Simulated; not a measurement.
# The substitutional impurity Co_Al in AlN (F-43m) at charge −1

How does the lattice of AlN (F-43m) respond to Co_Al at charge −1, and which states lie at the filling edge? The model is a cell of 54 host atoms with 1 Al taken out and 1 Co put in.

Program: an electronic-structure code. Level of theory: plane-wave PAW DFT, r2SCAN; relaxation and single points of a defect supercell at fixed charge in a uniform background. Results are calculated unless marked as measured.

## Step 1: The starting structure

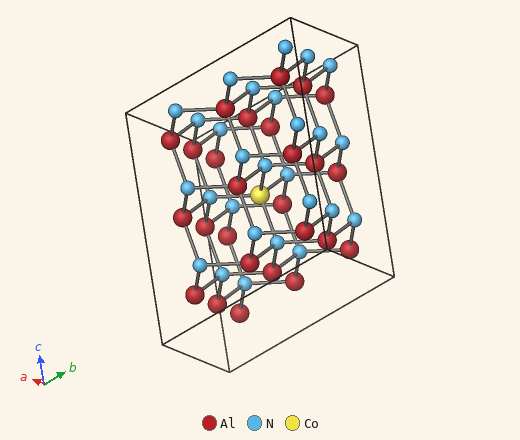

The cell as given, slightly off an axis (aluminium red, nitrogen blue, cobalt yellow).

The cell holds 54 atoms: 26 Al, 27 N and 1 Co. Its edges and angles: a = 9.269 Å, b = 9.269 Å, c = 9.269 Å, α = 60.0°, β = 60.0°, γ = 60.0°. It derives from AlN (space group F-43m). Nearest the centre at fractional (0.333, 0.667, 0.667): Co35 at 0.00 Å, N34 at 1.89 Å, N30 at 1.89 Å, N18 at 1.89 Å, N36 at 1.89 Å, Al23 at 3.09 Å, Al31 at 3.09 Å, Al5 at 3.09 Å. The cell carries charge −1.

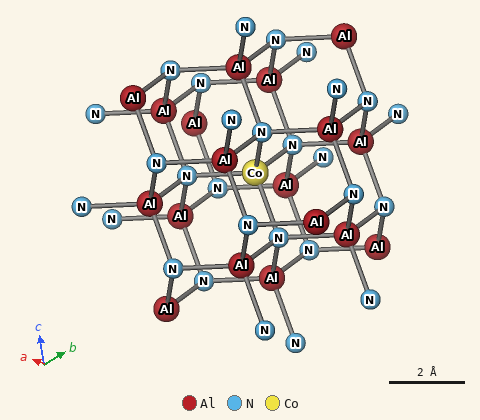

The atoms within 5 Å of the centre.

As a file:

```xyz
54
Lattice="0.0000 6.5542 6.5542 6.5542 0.0000 6.5542 6.5542 6.5542 0.0000" Properties=species:S:1:pos:R:3 pbc="T T T"
Al    0.0000    0.0000    0.0000
N     1.0924    1.0924    1.0924
Al    2.1847    2.1847    0.0000
N     3.2771    3.2771    1.0924
Al    4.3695    4.3695    0.0000
N     5.4618    5.4618    1.0924
Al    2.1847    0.0000    2.1847
N     3.2771    1.0924    3.2771
Al    4.3695    2.1847    2.1847
N     5.4618    3.2771    3.2771
Al    6.5542    4.3695    2.1847
N     7.6466    5.4618    3.2771
Al    4.3695    0.0000    4.3695
N     5.4618    1.0924    5.4618
Al    6.5542    2.1847    4.3695
N     7.6466    3.2771    5.4618
Al    8.7389    4.3695    4.3695
N     9.8313    5.4618    5.4618
Al    0.0000    2.1847    2.1847
N     1.0924    3.2771    3.2771
Al    2.1847    4.3695    2.1847
N     3.2771    5.4618    3.2771
Al    4.3695    6.5542    2.1847
N     5.4618    7.6466    3.2771
Al    2.1847    2.1847    4.3695
N     3.2771    3.2771    5.4618
Al    4.3695    4.3695    4.3695
N     5.4618    5.4618    5.4618
Al    6.5542    6.5542    4.3695
N     7.6466    7.6466    5.4618
Al    4.3695    2.1847    6.5542
N     5.4618    3.2771    7.6466
Al    6.5542    4.3695    6.5542
N     7.6466    5.4618    7.6466
Co    8.7389    6.5542    6.5542
N     9.8313    7.6466    7.6466
Al    0.0000    4.3695    4.3695
N     1.0924    5.4618    5.4618
Al    2.1847    6.5542    4.3695
N     3.2771    7.6466    5.4618
Al    4.3695    8.7389    4.3695
N     5.4618    9.8313    5.4618
Al    2.1847    4.3695    6.5542
N     3.2771    5.4618    7.6466
Al    4.3695    6.5542    6.5542
N     5.4618    7.6466    7.6466
Al    6.5542    8.7389    6.5542
N     7.6466    9.8313    7.6466
Al    4.3695    4.3695    8.7389
N     5.4618    5.4618    9.8313
Al    6.5542    6.5542    8.7389
N     7.6466    7.6466    9.8313
Al    8.7389    8.7389    8.7389
N     9.8313    9.8313    9.8313
```

Known beforehand: the electronic dielectric constant, 4.64, and the static one, 8.51, computed on the host (DFPT, PBEsol, on the r2SCAN cell), and a cell off the functional's own equilibrium shifts the ionic part.

The cell's shortest repeat is 9.3 Å.

The total moment is held at 1 μB.

## Step 2: Geometry, r2SCAN

Each atom starts 0.05 Å or so off its site in a random direction: a symmetric start keeps its symmetry, and would miss off-centre moves and Jahn–Teller distortions. Forces are taken at one point at (¼, ¼, ¼). The cell holds 1 electron more than the neutral one, with a uniform background that keeps it neutral on the whole. The electron count is odd, so at least one spin is unpaired; this run locks the moment at 1 μB.

qm1_M1.relax/input.yaml reads:

```yaml
crystal:
  lattice:
    - [0.0, 6.55418986, 6.55418986]
    - [6.55418986, 0.0, 6.55418986]
    - [6.55418986, 6.55418986, 0.0]
  atoms:
    - { symbol: Al, position: [0.0, 0.0, 0.0] }
    - { symbol: "N", position: [0.08333333, 0.08333333, 0.08333333] }
    - { symbol: Al, position: [0.0, 0.0, 0.33333333] }
    - { symbol: "N", position: [0.08333333, 0.08333333, 0.41666667] }
    - { symbol: Al, position: [0.0, 0.0, 0.66666667] }
    - { symbol: "N", position: [0.08333333, 0.08333333, 0.75] }
    - { symbol: Al, position: [0.0, 0.33333333, 0.0] }
    - { symbol: "N", position: [0.08333333, 0.41666667, 0.08333333] }
    - { symbol: Al, position: [0.0, 0.33333333, 0.33333333] }
    - { symbol: "N", position: [0.08333333, 0.41666667, 0.41666667] }
    - { symbol: Al, position: [0.0, 0.33333333, 0.66666667] }
    - { symbol: "N", position: [0.08333333, 0.41666667, 0.75] }
    - { symbol: Al, position: [0.0, 0.66666667, 0.0] }
    - { symbol: "N", position: [0.08333333, 0.75, 0.08333333] }
    - { symbol: Al, position: [0.0, 0.66666667, 0.33333333] }
    - { symbol: "N", position: [0.08333333, 0.75, 0.41666667] }
    - { symbol: Al, position: [0.0, 0.66666667, 0.66666667] }
    - { symbol: "N", position: [0.08333333, 0.75, 0.75] }
    - { symbol: Al, position: [0.33333333, 0.0, 0.0] }
    - { symbol: "N", position: [0.41666667, 0.08333333, 0.08333333] }
    - { symbol: Al, position: [0.33333333, 0.0, 0.33333333] }
    - { symbol: "N", position: [0.41666667, 0.08333333, 0.41666667] }
    - { symbol: Al, position: [0.33333333, 0.0, 0.66666667] }
    - { symbol: "N", position: [0.41666667, 0.08333333, 0.75] }
    - { symbol: Al, position: [0.33333333, 0.33333333, 0.0] }
    - { symbol: "N", position: [0.41666667, 0.41666667, 0.08333333] }
    - { symbol: Al, position: [0.33333333, 0.33333333, 0.33333333] }
    - { symbol: "N", position: [0.41666667, 0.41666667, 0.41666667] }
    - { symbol: Al, position: [0.33333333, 0.33333333, 0.66666667] }
    - { symbol: "N", position: [0.41666667, 0.41666667, 0.75] }
    - { symbol: Al, position: [0.33333333, 0.66666667, 0.0] }
    - { symbol: "N", position: [0.41666667, 0.75, 0.08333333] }
    - { symbol: Al, position: [0.33333333, 0.66666667, 0.33333333] }
    - { symbol: "N", position: [0.41666667, 0.75, 0.41666667] }
    - { symbol: Co, position: [0.33333333, 0.66666667, 0.66666667], spin: 1.0 }
    - { symbol: "N", position: [0.41666667, 0.75, 0.75] }
    - { symbol: Al, position: [0.66666667, 0.0, 0.0] }
    - { symbol: "N", position: [0.75, 0.08333333, 0.08333333] }
    - { symbol: Al, position: [0.66666667, 0.0, 0.33333333] }
    - { symbol: "N", position: [0.75, 0.08333333, 0.41666667] }
    - { symbol: Al, position: [0.66666667, 0.0, 0.66666667] }
    - { symbol: "N", position: [0.75, 0.08333333, 0.75] }
    - { symbol: Al, position: [0.66666667, 0.33333333, 0.0] }
    - { symbol: "N", position: [0.75, 0.41666667, 0.08333333] }
    - { symbol: Al, position: [0.66666667, 0.33333333, 0.33333333] }
    - { symbol: "N", position: [0.75, 0.41666667, 0.41666667] }
    - { symbol: Al, position: [0.66666667, 0.33333333, 0.66666667] }
    - { symbol: "N", position: [0.75, 0.41666667, 0.75] }
    - { symbol: Al, position: [0.66666667, 0.66666667, 0.0] }
    - { symbol: "N", position: [0.75, 0.75, 0.08333333] }
    - { symbol: Al, position: [0.66666667, 0.66666667, 0.33333333] }
    - { symbol: "N", position: [0.75, 0.75, 0.41666667] }
    - { symbol: Al, position: [0.66666667, 0.66666667, 0.66666667] }
    - { symbol: "N", position: [0.75, 0.75, 0.75] }
  host:
    repeats: [3, 3, 3]
    atoms:
      - { symbol: Al, position: [0.0, 0.0, 0.0] }
      - { symbol: "N", position: [0.25, 0.25, 0.25] }
total_charge: -1
basis:
  ecutwfc: 500
  xc_grid: 2
hamiltonian:
  xc: r2scan
  pseudopotentials: { kind: paw, paw: { folder: soft_1 } }
kpoints:
  mp_grid: { grid: [1, 1, 1], shift: [0.25, 0.25, 0.25] }
magnetization:
  spin_polarized: true
  initial_magnetization: 1
  spin_locking: { lock_magnetization: hard }
scf:
  occupations: { method: fixed }
  max_iter: 100
output:
  forces: true
  charged_corrections:
    epsilon: 4.64
    static_epsilon: 8.51
    defect_position: [0.333333, 0.666667, 0.666667]
relax:
  f_tol: 0.02
  max_steps: 80
  random_displacement: { amplitude: 0.05, seed: 562 }
checkpoint:
  write: "../qm1_M1.relax.run"
  compress: false
  write_wavefunctions: true
  write_every: 100000
```

Command:

```bash
dft run input.yaml --threads 4 --pin off --max-ram 7536MiB --backend cpu --events-out ev --progress --plain --runs-dir out
```

Numbers of over 12 decimals in the logs are rounded to 6 here.

Log:

```text
[... repeated set-up lines and file paths are left out, and long positions are rounded to six places ...]
Warning: This run holds its total moment fixed (magnetization.spin_locking.lock_magnetization: hard) and mixes its density by anderson or broyden (scf.mixing.algorithm, typed or taken by auto). [...]
Engine: dft, aarch64-unknown-linux-gnu
Pseudopotentials: kind: paw
Pseudopotential: Al, paw, valence charge 3, recommended cutoff 500 eV (meta_gga), soft_1/Al.paw
Pseudopotential: N, paw, valence charge 5, recommended cutoff 500 eV (meta_gga), soft_1/N.paw
Pseudopotential: Co, paw, valence charge 17, recommended cutoff 500 eV (meta_gga), soft_1/Co.paw
Functional definition: r2SCAN
  parameter k0 = 0.174
  parameter k1 = 0.065
  parameter a1 = 4.9479
  exchange = r2scan_x(k0 = k0, k1 = k1, a1 = a1)
  correlation = r2scan_c
Crystal: 54 atoms, lattice volume = 563.102 Å³
Basis set: ecut = 500 eV, 14331 PW (Γ), exchange–correlation on 144×144×144 points (8 copies of the dense FFT grid, shifted against one another)
Bands: 170, of which v1, the nominal top of the filled ones, is band 116 counted from 1 (115 counted from 0)
Symmetry: 1 space group operations
k-points: 1
Non-local potential: Al, projectors of the file, l = 0: 2, l = 1: 2, l = 2: 1
Non-local potential: N, projectors of the file, l = 0: 2, l = 1: 2, l = 2: 1
Non-local potential: Co, projectors of the file, l = 0: 3, l = 1: 2, l = 2: 3, l = 3: 1
PAW form: soft (Blöchl's): semilocal exchange-correlation on the pseudo side does not see the compensation charge
PAW frozen core: Al, regenerated for the run's functional (the file was generated under x = pbe(κ = 0.804, μ = 0.219515), c = pbe(β = 0.066725))
PAW frozen core: N, regenerated for the run's functional (the file was generated under x = pbe(κ = 0.804, μ = 0.219515), c = pbe(β = 0.066725))
PAW frozen core: Co, regenerated for the run's functional (the file was generated under x = pbe(κ = 0.804, μ = 0.219515), c = pbe(β = 0.066725))
PAW one-centre angular grid: Al, 302 points (default); XC on 160 Gauss nodes
PAW one-centre angular grid: N, 302 points (default); XC on 160 Gauss nodes
PAW one-centre angular grid: Co, 590 points (default); XC on 160 Gauss nodes
Initial density: superposition of atomic densities (chi_scale 0.1, normalization cell, long waves kept (reshape's long-wave potential 0.24 eV rms))
Starting moments: Σ|m| = 1 μB on 1 of 54 sites
Initial wavefunctions: pseudopotential atomic-orbital guess
Functional: x = r2scan, c = r2scan; τ floored in thin density (d = 2e-4 eV/Å³)
SCF iter   1: F=—  HF=-29670.967034 eV  |F-HF|=—  |Δ(HF+E_count)|=         —  Δρ=8.74e-2 (↑7.72e-2 ↓8.74e-2)  dr2=1.73e2  dr2_τ=3.38e0  dr2_m=5.05e-1  M=1.000 μB ∫|m|=1.091 μB  β_m=1.20  ethr=3.10e-3  ⟨swp⟩=5.0  Hψ=1064  notcnv=0  defer=104
preconditioner: auto → Resta (q_TF=auto, 2.352 Å⁻¹)  ε∞=3.4  [insulator: Δε(μ)=0.113 eV  Ē_g=15.023 eV  n_scr=136 (ndim 8)  ℏωp=23.4 eV  f_vac=0.000  ε∞_Penn≈3.4]
spin=Collinear: Resta preconditioning applied to the charge; magnetization (m = ρ↑ − ρ↓) channel mixes plain (no charge-response kernel on spin).
SCF iter   2: F=—  HF=-29644.555336 eV  |F-HF|=—  |Δ(HF+E_count)|=    2.64e1  Δρ=5.62e-2 (↑4.34e-2 ↓5.62e-2)  dr2=5.21e1  dr2_τ=3.50e-1  dr2_m=5.96e-1  M=1.000 μB ∫|m|=1.575 μB  β_m=1.20  ethr=3.10e-3  ⟨swp⟩=4.0  Hψ=618  notcnv=0  defer=102  κ⁻¹=1.0e0(r=1)
SCF iter   3: F=—  HF=-29640.627508 eV  |F-HF|=—  |Δ(HF+E_count)|=    3.93e0  Δρ=3.09e-2 (↑2.85e-2 ↓3.09e-2)  dr2=2.18e1  dr2_τ=1.21e-1  dr2_m=1.37e-1  M=1.000 μB ∫|m|=1.781 μB  β_m=1.20  ethr=3.10e-3  ⟨swp⟩=3.5  Hψ=605  notcnv=0  defer=103  κ⁻¹=9.5e-2(r=2)
SCF iter   4: F=—  HF=-29639.400011 eV  |F-HF|=—  |Δ(HF+E_count)|=    1.23e0  Δρ=1.56e-2 (↑1.56e-2 ↓1.53e-2)  dr2=2.85e0  dr2_τ=4.09e-2  dr2_m=5.37e-2  M=1.000 μB ∫|m|=1.967 μB  β_m=1.20  ethr=3.10e-3  ⟨swp⟩=3.0  Hψ=575  notcnv=0  defer=101  κ⁻¹=9.3e-3(r=3)
SCF iter   5: F=—  HF=-29640.149114 eV  |F-HF|=—  |Δ(HF+E_count)|=   7.49e-1  Δρ=9.81e-3 (↑9.63e-3 ↓9.81e-3)  dr2=1.07e0  dr2_τ=1.57e-2  dr2_m=5.01e-3  M=1.000 μB ∫|m|=1.889 μB  β_m=1.20  ethr=1.24e-3  ⟨swp⟩=2.0  Hψ=360  notcnv=0  defer=105  κ⁻¹=2.0e-3(r=4)
SCF iter   6: F=—  HF=-29640.436495 eV  |F-HF|=—  |Δ(HF+E_count)|=   2.87e-1  Δρ=2.45e-3 (↑2.35e-3 ↓2.45e-3)  dr2=9.47e-2  dr2_τ=1.33e-3  dr2_m=1.12e-3  M=1.000 μB ∫|m|=1.828 μB  β_m=1.20  ethr=4.65e-4  ⟨swp⟩=3.5  Hψ=371  notcnv=0  defer=105  κ⁻¹=3.9e-4(r=5)
SCF iter   7: F=—  HF=-29640.462862 eV  |F-HF|=—  |Δ(HF+E_count)|=   2.64e-2  Δρ=1.37e-3 (↑1.19e-3 ↓1.37e-3)  dr2=3.20e-2  dr2_τ=2.07e-4  dr2_m=1.36e-4  M=1.000 μB ∫|m|=1.821 μB  β_m=1.20  ethr=4.10e-5  ⟨swp⟩=3.0  Hψ=480  notcnv=0  defer=105  κ⁻¹=2.7e-5(r=6)
SCF iter   8: F=—  HF=-29640.464230 eV  |F-HF|=—  |Δ(HF+E_count)|=   1.37e-3  Δρ=6.14e-4 (↑6.14e-4 ↓5.98e-4)  dr2=5.49e-3  dr2_τ=4.92e-5  dr2_m=1.74e-4  M=1.000 μB ∫|m|=1.824 μB  β_m=1.20  ethr=1.38e-5  ⟨swp⟩=2.5  Hψ=356  notcnv=0  defer=105  κ⁻¹=7.1e-6(r=7)
SCF iter   9: F=—  HF=-29640.465707 eV  |F-HF|=—  |Δ(HF+E_count)|=   1.48e-3  Δρ=3.09e-4 (↑3.09e-4 ↓2.72e-4)  dr2=1.24e-3  dr2_τ=8.55e-6  dr2_m=2.87e-5  M=1.000 μB ∫|m|=1.823 μB  β_m=1.20  ethr=2.38e-6  ⟨swp⟩=3.0  Hψ=538  notcnv=0  defer=105  κ⁻¹=1.1e-6(r=8)
[...]
relax step   6: F+E_penalty+E_count = -29642.55409913 eV  Δ(F+E_penalty+E_count) = -3.990e-4 eV  max|allowed force component| = 1.370e-2 eV/Å  Δτ_max = 0.0039 Å  (13 SCF iters, accepted)
NSCF: frozen V_eff on 1 k-points
the band table was solved once a step of the walk had ended and its energy, with any forces and stress, was formed, with the checks that follow a solve (1878 applications of the Hamiltonian). They found nothing against the state; [...]
iter 1 solved again at ethr=1.00e-12 eV; its pass at ethr=3.10e-3 eV (dr2=1.97e-9 eV) is discarded
SCF iter   1: F=—  HF=-29642.554099 eV  |F-HF|=—  |Δ(HF+E_count)|=         —  Δρ=7.50e-7 (↑7.50e-7 ↓4.00e-7)  dr2=1.97e-9  dr2_τ=3.62e-11  dr2_m=5.39e-10  M=1.000 μB ∫|m|=1.814 μB  β_m=1.20  ethr=1.00e-12  ⟨swp⟩=2.0  Hψ=1126  notcnv=0
SCF iter   2: F=-29642.554099 eV  HF=-29642.554099 eV  |F-HF|=2.89e-8  |Δ(HF+E_count)|=   1.49e-8  Δρ=6.60e-7 (↑6.60e-7 ↓3.26e-7)  dr2=1.24e-9  dr2_τ=2.62e-11  dr2_m=5.14e-10  M=1.000 μB ∫|m|=1.814 μB  ethr=1.00e-12  ⟨swp⟩=3.0  Hψ=698  notcnv=0
SCF 7 converged in 2 iterations: F = -29642.554099 eV  dr2 = 1.24e-9
NSCF: frozen V_eff on 1 k-points
the band table was solved once a step of the walk had ended and its energy, with any forces and stress, was formed, with the checks that follow a solve (1313 applications of the Hamiltonian). They found nothing against the state; [...]
SCF converged after 2 iterations
Stability not checked: this state was not tested for a lower state beside it, because the mixer in use, unlike msr1, does not test its closes by its own steps (another_mixer; see scf.mixing.algorithm and scf.lower_state_search)
Magnetization: 1.0000 μB (116.0000 up, 115.0000 down)
Absolute magnetization: 2.0641 μB (∫|ρ↑−ρ↓|, with the PAW one-centre terms)
Spin contamination: 1.0086 ħ² per cell (⟨S²⟩ above its minimum at these occupations)
Per-site moments (μB) at R_I (Å): [(3.848541307869561e-5, 0.779001), (-0.00014348, 0.781265), (2.5846000683330436e-6, 0.778807), [... 51 left out ...]
Free energy (F): -29642.554099 eV
Harris-Foulkes:  -29642.554099 eV  (|F-HF|=2.89e-8)
Internal energy: -29642.554099 eV  (E = F + TS)
E sigma→0 (E₀):  -29642.554099 eV
Fermi energy:    8.835975 (↑ 8.835975, ↓ 8.685881) eV
--- Per-component energies (eV) ---
  E_band       = -79.981512
  E_kinetic    = 4544.991277
  E_local      = -10675.622299  (includes V_loc(G=0)·N_el)
  E_nonlocal   = 1612.389443
  E_hartree    = 4398.918151
  E_xc         = -2657.322756
  E_vxc        = -3287.253921  (∫ρ·V_xc dr)
  E_paw        = -17449.592321  (= ΣΔE_a)
  E_vpaw       = -1250.191491  (= ΣTr[D̂ρ^β])
  E_aug_tail   = -0.000261  (compensation charges beyond the density's cutoff)
  E_vtau       = 177.869722  (kinetic-family band-sum trace: ∫τ·v_τ [+ j·A + Jᵃ·Aᵃ] dr)
  E_ewald      = -9413.659067
  E_core_change = -2.656266  (= ΣΔE_core)
  E_smearing   = -0.000000  (= −TS)
  E_closure    = -0.000000  (closes the sum)
  E_deformation_potential = -17.305506  (in the stress; not in F)
  Σ components = -29642.554099   (vs F -29642.554099, Δ=0.00e0)
--- Forces (eV/Å), atoms counted from 1 ---
  atom   1  Al     0.00207721    -0.00067948    -0.00114682
  atom   2  N      0.00031271    -0.00047040    -0.00035074
  [... 2 atoms left out ...]
  atom   5  Al    -0.00024204     0.00087633    -0.00084904
  [... 7 atoms left out ...]
  atom  13  Al     0.00122160    -0.00067916     0.00105906
  [... 4 atoms left out ...]
  atom  18  N      0.00665208    -0.00656683     0.00413684
  [... 4 atoms left out ...]
  atom  23  Al     0.00429562     0.00276178     0.00392004
  [... 6 atoms left out ...]
  atom  30  N      0.00252236    -0.00071799     0.00360770
  atom  31  Al     0.00628832     0.00333581     0.00248696
  [... 2 atoms left out ...]
  atom  34  N      0.00292067    -0.00746482     0.00828798
  atom  35  Co    -0.00774221     0.01368986    -0.01268330
  atom  36  N     -0.00018583    -0.00128658     0.00052867
  [... 16 atoms left out ...]
  atom  53  Al     0.00366452     0.00410413     0.00569551
  [... 1 atom left out ...]
  max |Σ_I F_I| component: 2.55e-2 eV/Å
--- Charged-cell corrections in eV (Makov–Payne, q = -1.000 e, ε = 8.510) ---
  F (periodic)     = -29642.554099  (uncorrected; the corrections below are reported, never added to it)
  E_corr1          = +0.295917  (monopole, q²α_M/2εL)
  F Makov-Payne    = -29642.258182  (F + E_corr1; no measured alignment; for a localised charge, not one spread in a band: unchecked)
  no potential alignment in this run, which stands beside a crystal: run the host's input off dft write-host-input, and read the two finished runs by dft place-levels (neither reads a slab, a wire or a sheet, whose cell leaves a vacuum)
--- Band table (eV) ---
  k-point 0 ↑: bands = ["-89.4732", "-51.6048", "-51.6047", "-50.9659", [... 162 left out ...] "18.0470", "18.0539", "18.4291", "18.8648"]
  k-point 0 ↓: bands = ["-88.0890", "-50.9201", "-49.6452", "-49.6293", [... 162 left out ...] "18.0926", "18.0926", "18.4657", "18.8730"]
--- Relaxed structure (6 steps of the walk, 6 accepted, 0 SCFs on fresh bases) ---
  F+E_penalty+E_count = -29642.55409913 eV   max|allowed force component| = 1.370e-2 eV/Å
  atoms:
    - { symbol: Al, position: [0.000711, -0.001645, 0.000333] }
    - { symbol: N, position: [0.083768, 0.082354, 0.084350] }
    [... 2 atoms left out ...]
    - { symbol: Al, position: [0.000870, -0.003027, 0.667841] }
    [... 7 atoms left out ...]
    - { symbol: Al, position: [0.000864, 0.665790, -0.000955] }
    [... 4 atoms left out ...]
    - { symbol: N, position: [0.070533, 0.753196, 0.755330] }
    [... 4 atoms left out ...]
    - { symbol: Al, position: [0.333976, -0.001809, 0.667786] }
    [... 6 atoms left out ...]
    - { symbol: N, position: [0.421403, 0.402463, 0.755231] }
    - { symbol: Al, position: [0.333988, 0.665798, 0.000141] }
    [... 2 atoms left out ...]
    - { symbol: N, position: [0.421524, 0.753211, 0.404320] }
    - { symbol: Co, position: [0.335332, 0.667642, 0.669033] }
    - { symbol: N, position: [0.421791, 0.753650, 0.755599] }
    [... 16 atoms left out ...]
    - { symbol: Al, position: [0.666335, 0.665799, 0.667788] }
    [... 1 atom left out ...]
```

The job ended after 3.6 min (4 threads of Arm Neoverse V1, shared host; peak memory 1.9 GiB).

[end of part 1 of 2]

[Logs are printed without paths, hosts, clocks, repeated set-up lines and the standing remarks that a program may print on its own settings, such as how far it seeks lower states.]

[Hosts, paths, dates, database ids (printed as entryN), source tags and the programs' standing remarks are cut or masked in the printed files.]

[A defect's name tells the site on which it was built; relaxed atoms can leave that site.]

[For some hosts the program warned that the k-mesh of the response run may be too coarse for force constants and the static dielectric constant; such warnings are not shown here.]
